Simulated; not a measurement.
# RbLuS₂: Seebeck coefficient of electrons by PBEsol and r²SCAN

RbLuS₂ (space group R3̄m, No. 166); a = 3.991 Å and c = 22.838 Å. The same cell, computed in the unnamed code with PBEsol and r²SCAN; rigid bands, constant relaxation time.

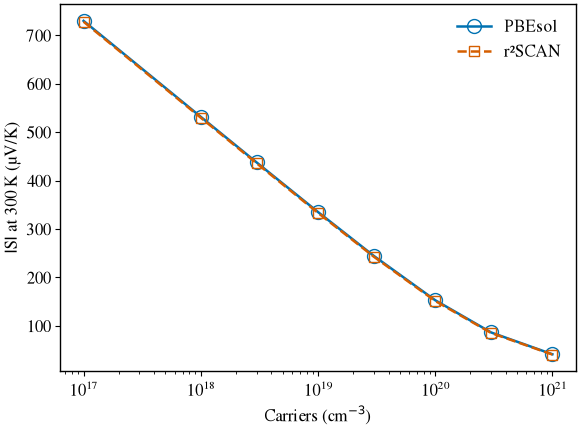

| functional | gap (eV) | |S| at 10²⁰ cm⁻³ (µV/K) |
| --- | --- | --- |
| PBEsol | 2.20 | 153 |
| r²SCAN | 2.71 | 151 |

The gap ranges from 2.20 to 2.71 eV, but |S| of electrons at 10²⁰ cm⁻³ differs by only 2 µV/K: with one kind of carrier S depends on the shape of its own band edge, not on the gap.

Wall times in the study that this comes from, which may hold more runs than are used here (unnamed code, RbLuS2, 4 atoms), all on 2 threads of Intel Xeon Platinum 8259CL at 2.50GHz (Skylake/Cascade Lake), shared host:

| run | level | k-mesh | cutoff | dense mesh | wall time |
| --- | --- | --- | --- | --- | --- |
| SCF | PBEsol | 6×6×6 | 420 eV | – | 2.9 s |
| relaxation of atoms | PBEsol | 9×9×9 | 420 eV | – | 31 s |
| SCF, dense-mesh levels and bands, from a saved state | PBEsol | 9×9×9 | 420 eV | 18×18×18 | 35 s |
| SCF and states at listed k-points, from a saved state | PBEsol | 9×9×9 | 420 eV | – | 16 s |
| SCF | r2SCAN | 9×9×9 | 500 eV | – | 20 s |
| SCF | r2SCAN, spin-orbit | 9×9×9 | 500 eV | – | 82 s |
| SCF, dense-mesh levels and bands, from a saved state | r2SCAN | 9×9×9 | 500 eV | 18×18×18 | 68 s |
| SCF and states at listed k-points, from a saved state | r2SCAN | 9×9×9 | 500 eV | – | 22 s |
